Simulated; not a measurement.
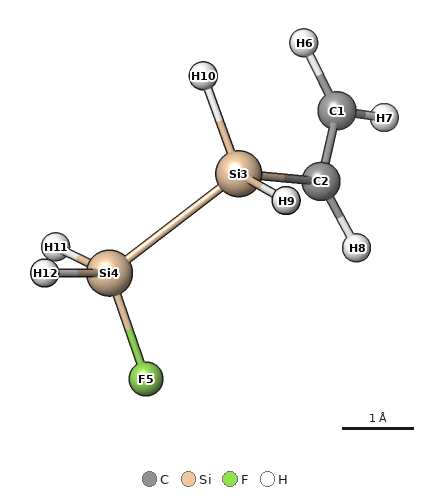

**Figure 1.** The starting structure (ball-and-stick view, seen at a tilt; atoms are numbered from 1 in the order of the input). Bond lengths as drawn: C–C 1.33 Å, C–H 1.09 Å, C–Si 1.86 Å, F–Si 1.61 Å, H–Si 1.49 Å and Si–Si 2.35 Å.

Run report: C₂H₇FSi₂, molecular dynamics (part 1 of 2)

- system: C₂H₇FSi₂, SMILES C=C[SiH2][SiH2]F
- method: RKS BLYP/6-31G*

The geometry comes from this level: PBE0-D4/def2-TZVP. Figures and captions count atoms from 1; the log counts them from 0 in places.

**Input file**
```yaml
crystal:
  periodic: [false, false, false]
  atoms:
    - {symbol: C, position_ang: [-1.792897, 1.334998, 0.708905]}
    - {symbol: C, position_ang: [-0.639707, 1.222506, 0.055298]}
    - {symbol: Si, position_ang: [0.738068, 0.094369, 0.593274]}
    - {symbol: Si, position_ang: [1.054239, -1.629716, -0.967187]}
    - {symbol: F, position_ang: [1.365638, -0.988287, -2.410206]}
    - {symbol: H, position_ang: [-1.989297, 0.783281, 1.623885]}
    - {symbol: H, position_ang: [-2.591259, 1.984673, 0.361272]}
    - {symbol: H, position_ang: [-0.505085, 1.802074, -0.856684]}
    - {symbol: H, position_ang: [2.017369, 0.843838, 0.739712]}
    - {symbol: H, position_ang: [0.385970, -0.524969, 1.902294]}
    - {symbol: H, position_ang: [-0.165983, -2.468645, -1.105839]}
    - {symbol: H, position_ang: [2.199944, -2.509223, -0.610625]}
basis:
  gaussian: {orbitals: "6-31G*"}
hamiltonian: {xc: {name: BLYP}}
md: {timestep: 0.5 fs, n_steps: 20, ensemble: nve, temperature: 1500, initial_velocities: maxwell_boltzmann, seed: 385}
```

Machine: 4 threads of Arm Neoverse V1, 23 GiB of memory available, shared host.

Command:
```bash
dft run in.yaml --threads 4 --pin off --events-out ev --progress --plain --max-ram 10444MiB
```

**Log**
```
Functional definition: BLYP
  name "BLYP"
  cite "Becke, Phys. Rev. A 38, 3098 (1988) doi:10.1103/PhysRevA.38.3098"
  cite "Lee, Yang & Parr, Phys. Rev. B 37, 785 (1988) doi:10.1103/PhysRevB.37.785"
  parameter beta = 0.0042
  parameter a = 0.04918
  parameter b = 0.132
  parameter c = 0.2533
  parameter d = 0.349
  exchange = b88_x(beta = beta)
  correlation = lyp_c(a = a, b = b, c = c, d = d)
1178 factors; their error is unknown
mean field evaluation 1: about -20650.2891 eV, gradient 5.7e1 eV
mean field evaluation 2: about -20635.5191 eV, gradient 9.9e1 eV
mean field evaluation 4: about -20657.8499 eV, gradient 7.1e0 eV
mean field evaluation 8: about -20657.9399 eV, gradient 2.9e-1 eV
mean field evaluation 16: about -20657.8309 eV, gradient 2.7e-4 eV
mean field -20657.83088311 eV, -759.1612825735 hartree, gradient 3.6e-5 eV, S^2 0.000000; 0 other end points of the search recorded, 0 dependent functions left out
the calculation of the forces begins
reference -20657.83124875 eV, -759.1612960105 hartree; 28, 28 occupied and 69, 69 virtual orbitals, 1178 factors
md step     0: t =     0.00 fs  T =  1500.0 K  F+E_penalty+E_count = -20657.83088311 eV  E_kin = 1.938900 eV  conserved = -20655.89198312 eV  (29 SCF iters)
these checks for a lower state are left out or cut short: starts, cluster_reference, orbital_swaps, neighbouring_geometries, increment
1178 factors; their error is unknown
mean field -20657.78119348 eV, -759.1594565133 hartree, gradient 2.6e-5 eV, S^2 0.000000; 0 other end points of the search recorded, 0 dependent functions left out
[... from here on the field's lines of each further geometry are left out, up to the last ...]
md step     1: t =     0.50 fs  T =  1462.2 K  F+E_penalty+E_count = -20657.78119348 eV  E_kin = 1.890049 eV  conserved = -20655.89114495 eV  (30 SCF iters)
md step     2: t =     1.00 fs  T =  1371.3 K  F+E_penalty+E_count = -20657.66184674 eV  E_kin = 1.772561 eV  conserved = -20655.88928536 eV  (31 SCF iters)
md step     3: t =     1.50 fs  T =  1248.8 K  F+E_penalty+E_count = -20657.50109588 eV  E_kin = 1.614205 eV  conserved = -20655.88689138 eV  (31 SCF iters)
md step     4: t =     2.00 fs  T =  1122.4 K  F+E_penalty+E_count = -20657.33544037 eV  E_kin = 1.450823 eV  conserved = -20655.88461737 eV  (30 SCF iters)
md step     5: t =     2.50 fs  T =  1018.3 K  F+E_penalty+E_count = -20657.19945109 eV  E_kin = 1.316296 eV  conserved = -20655.88315513 eV  (31 SCF iters)
md step     6: t =     3.00 fs  T =   953.5 K  F+E_penalty+E_count = -20657.11540639 eV  E_kin = 1.232485 eV  conserved = -20655.88292137 eV  (31 SCF iters)
md step     7: t =     3.50 fs  T =   931.0 K  F+E_penalty+E_count = -20657.08716253 eV  E_kin = 1.203359 eV  conserved = -20655.88380352 eV  (31 SCF iters)
md step     8: t =     4.00 fs  T =   941.1 K  F+E_penalty+E_count = -20657.10170172 eV  E_kin = 1.216454 eV  conserved = -20655.88524765 eV  (31 SCF iters)
md step     9: t =     4.50 fs  T =   967.4 K  F+E_penalty+E_count = -20657.13706338 eV  E_kin = 1.250420 eV  conserved = -20655.88664341 eV  (31 SCF iters)
md step    10: t =     5.00 fs  T =   993.1 K  F+E_penalty+E_count = -20657.17132214 eV  E_kin = 1.283672 eV  conserved = -20655.88765030 eV  (31 SCF iters)
md step    11: t =     5.50 fs  T =  1005.5 K  F+E_penalty+E_count = -20657.18797697 eV  E_kin = 1.299747 eV  conserved = -20655.88823044 eV  (31 SCF iters)
md step    12: t =     6.00 fs  T =   996.9 K  F+E_penalty+E_count = -20657.17707040 eV  E_kin = 1.288599 eV  conserved = -20655.88847118 eV  (31 SCF iters)
md step    13: t =     6.50 fs  T =   964.0 K  F+E_penalty+E_count = -20657.13443458 eV  E_kin = 1.246056 eV  conserved = -20655.88837847 eV  (32 SCF iters)
md step    14: t =     7.00 fs  T =   908.3 K  F+E_penalty+E_count = -20657.06186437 eV  E_kin = 1.174041 eV  conserved = -20655.88782363 eV  (32 SCF iters)
md step    15: t =     7.50 fs  T =   837.2 K  F+E_penalty+E_count = -20656.96887987 eV  E_kin = 1.082168 eV  conserved = -20655.88671164 eV  (32 SCF iters)
md step    16: t =     8.00 fs  T =   764.5 K  F+E_penalty+E_count = -20656.87353837 eV  E_kin = 0.988245 eV  conserved = -20655.88529327 eV  (32 SCF iters)
md step    17: t =     8.50 fs  T =   706.9 K  F+E_penalty+E_count = -20656.79800909 eV  E_kin = 0.913739 eV  conserved = -20655.88426990 eV  (32 SCF iters)
md step    18: t =     9.00 fs  T =   675.9 K  F+E_penalty+E_count = -20656.75796203 eV  E_kin = 0.873631 eV  conserved = -20655.88433064 eV  (30 SCF iters)
md step    19: t =     9.50 fs  T =   670.9 K  F+E_penalty+E_count = -20656.75265730 eV  E_kin = 0.867207 eV  conserved = -20655.88545022 eV  (32 SCF iters)
the calculation of the forces begins
reference -20656.76578875 eV, -759.1221410777 hartree; 28, 28 occupied and 69, 69 virtual orbitals, 1178 factors
1178 factors; their error is unknown
mean field evaluation 192: about -20656.7653 eV, gradient 2.6e-1 eV
mean field -20656.76542210 eV, -759.1221276038 hartree, gradient 1.9e-5 eV, S^2 0.000000; 1 other end points of the search recorded, 0 dependent functions left out
the calculation of the forces begins
reference -20656.76578875 eV, -759.1221410777 hartree; 28, 28 occupied and 69, 69 virtual orbitals, 1178 factors
md step    20: t =    10.00 fs  T =   679.7 K  F+E_penalty+E_count = -20656.76542210 eV  E_kin = 0.878598 eV  conserved = -20655.88682457 eV  (30 SCF iters)
```

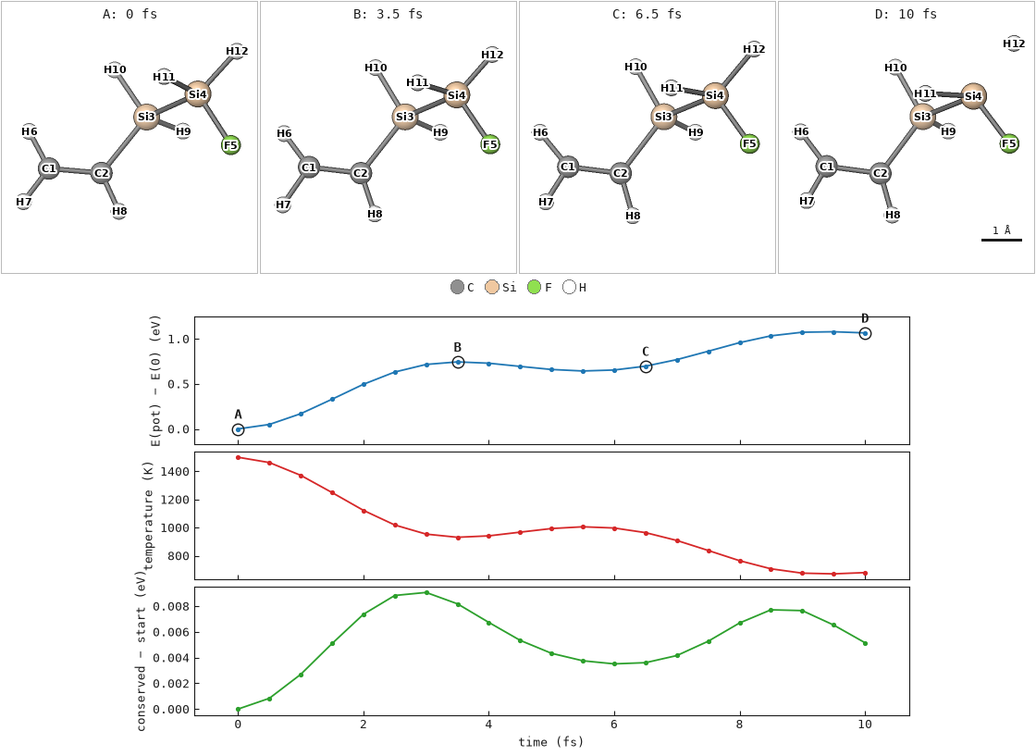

**Figure 2.** Frames of the molecular dynamics (ball-and-stick, seen at an oblique angle) above the curves, on which the letters mark them. The trajectory kept here has 21 frames over 10 fs. The temperature starts at 1500 K, ranges from 671 to 1500 K and averages 837 K over the second half. The potential energy ends 1.065 eV above its first value. The conserved quantity stays within 0.0091 eV. After an unweighted best fit of the last frame on the first, the root-mean-square displacement is 0.31 Å, and H12 has moved furthest (0.67 Å).

```
Total energy: -20656.76578875 eV, -759.1221410777 hartree
Atom 0 at    -1.793316     1.248424     0.706604 Å, force     1.328372    -0.659682    -0.407858 eV/Å
Atom 1 at    -0.617751     1.198611     0.006213 Å, force    -1.211822    -0.245200     1.772885 eV/Å
Atom 2 at     0.756615     0.131593     0.648529 Å, force     1.054203    -0.067878     0.061938 eV/Å
Atom 3 at     1.037676    -1.575578    -0.975490 Å, force    -0.271164    -2.929857     0.365785 eV/Å
Atom 4 at     1.387061    -1.059674    -2.446171 Å, force     0.408859     0.913761    -1.222241 eV/Å
Atom 5 at    -2.162204     0.733508     1.603008 Å, force     0.596980    -0.360847    -0.152639 eV/Å
Atom 6 at    -2.490203     1.878784     0.267570 Å, force    -1.910220     1.568252    -0.520941 eV/Å
Atom 7 at    -0.550224     1.961600    -0.771923 Å, force     0.349143    -0.312148    -0.410161 eV/Å
Atom 8 at     1.858903     1.039169     1.012504 Å, force     0.679579     0.206471    -0.223221 eV/Å
Atom 9 at     0.554287    -0.512058     1.982938 Å, force    -0.578090    -0.194778    -0.071887 eV/Å
Atom 10 at    -0.457501    -1.964945    -1.014432 Å, force     0.536549    -0.051916     0.089403 eV/Å
Atom 11 at     1.882908    -3.108802    -1.043702 Å, force    -0.982389     2.133821     0.718937 eV/Å
Dipole moment:    -0.240449     0.240812     0.296932 e Å
```

**Trajectory as extended XYZ (Å, eV, eV/Å), 17 of the 21 frames kept, from step=0 to step=20**
```
12
Properties=species:S:1:pos:R:3:forces:R:3 step=0 time_fs=0.0 energy=-20657.83088 temperature=1500.0
C    -1.7929    1.3350    0.7089   -0.6553   0.0881   0.3486
C    -0.6397    1.2225    0.0553    0.6291  -0.0185  -0.3100
Si    0.7381    0.0944    0.5933    0.1823  -0.2045  -0.0323
Si    1.0542   -1.6297   -0.9672   -0.1062  -0.2340   0.6105
F     1.3656   -0.9883   -2.4102    0.2206   0.4241  -0.9603
H    -1.9893    0.7833    1.6239   -0.1192  -0.1441   0.2840
H    -2.5913    1.9847    0.3613   -0.3015   0.1992  -0.0715
H    -0.5051    1.8021   -0.8567    0.0503   0.1870  -0.2961
H     2.0174    0.8438    0.7397    0.1800   0.1069   0.0514
H     0.3860   -0.5250    1.9023   -0.0383  -0.0579   0.1998
H    -0.1660   -2.4686   -1.1058   -0.2147  -0.1648   0.0520
H     2.1999   -2.5092   -0.6106    0.1732  -0.1816   0.1238
12
Properties=species:S:1:pos:R:3:forces:R:3 step=1 time_fs=0.5 energy=-20657.78119 temperature=1462.2
C    -1.7878    1.3278    0.7099   -1.4963   0.9332  -0.2972
C    -0.6399    1.2212    0.0528    0.7426  -0.0893  -0.2085
Si    0.7375    0.0958    0.5956    0.6048  -0.0194   0.0643
Si    1.0549   -1.6271   -0.9680   -0.7396   0.1307   0.4790
F     1.3663   -0.9929   -2.4102    0.2450   0.5184  -1.0780
H    -2.0051    0.7930    1.6142   -0.1333  -0.4330   0.6708
H    -2.6042    1.9931    0.3437    0.3490  -0.3091   0.2290
H    -0.5135    1.8156   -0.8466    0.1037   0.1918  -0.4039
H     2.0291    0.8692    0.7608   -0.1547  -0.1066  -0.0185
H     0.3998   -0.5259    1.9112   -0.0691  -0.0311   0.1327
H    -0.1815   -2.4441   -1.1052   -0.2254  -0.1502   0.0751
H     2.1533   -2.5142   -0.6491    0.7732  -0.6354   0.3552
12
Properties=species:S:1:pos:R:3:forces:R:3 step=2 time_fs=1.0 energy=-20657.66185 temperature=1371.3
C    -1.7829    1.3207    0.7108   -2.1676   1.6243  -0.8537
C    -0.6400    1.2199    0.0503    0.8380  -0.1346  -0.1366
Si    0.7370    0.0973    0.5979    0.9841   0.1432   0.1710
Si    1.0555   -1.6245   -0.9687   -1.4132   0.5534   0.3548
F     1.3669   -0.9975   -2.4103    0.2690   0.6111  -1.1906
H    -2.0213    0.8016    1.6061   -0.1536  -0.6830   1.0060
H    -2.6163    2.0007    0.3266    0.8610  -0.7065   0.4810
H    -0.5217    1.8296   -0.8375    0.1513   0.1751  -0.4729
H     2.0405    0.8943    0.7819   -0.4460  -0.3008  -0.0897
H     0.4134   -0.5269    1.9203   -0.0983  -0.0018   0.0588
H    -0.1975   -2.4199   -1.1044   -0.2211  -0.1250   0.0993
H     2.1085   -2.5207   -0.6868    1.3966  -1.1554   0.5725
12
Properties=species:S:1:pos:R:3:forces:R:3 step=4 time_fs=2.0 energy=-20657.33544 temperature=1122.4
C    -1.7747    1.3077    0.7120   -3.0872   2.4539  -1.4934
C    -0.6396    1.2173    0.0452    0.9675  -0.1353  -0.0863
Si    0.7363    0.1003    0.6026    1.5989   0.3947   0.3941
Si    1.0563   -1.6191   -0.9701   -2.5842   1.3486   0.2163
F     1.3684   -1.0065   -2.4110    0.3154   0.7879  -1.3964
H    -2.0547    0.8135    1.5977   -0.1376  -0.9583   1.3210
H    -2.6335    2.0102    0.2964    1.4874  -1.1840   0.8273
H    -0.5370    1.8588   -0.8227    0.2279   0.0614  -0.4830
H     2.0595    0.9420    0.8232   -0.8851  -0.6167  -0.2265
H     0.4399   -0.5288    1.9390   -0.1538   0.0578  -0.0979
H    -0.2311   -2.3723   -1.1019   -0.1688  -0.0514   0.1483
H     2.0304   -2.5432   -0.7575    2.4196  -2.1586   0.8764
```

The run behind this (12 atoms in its input) took 27 s of wall time on 4 threads of Arm Neoverse V1. The machine was shared, and the program was a development build.
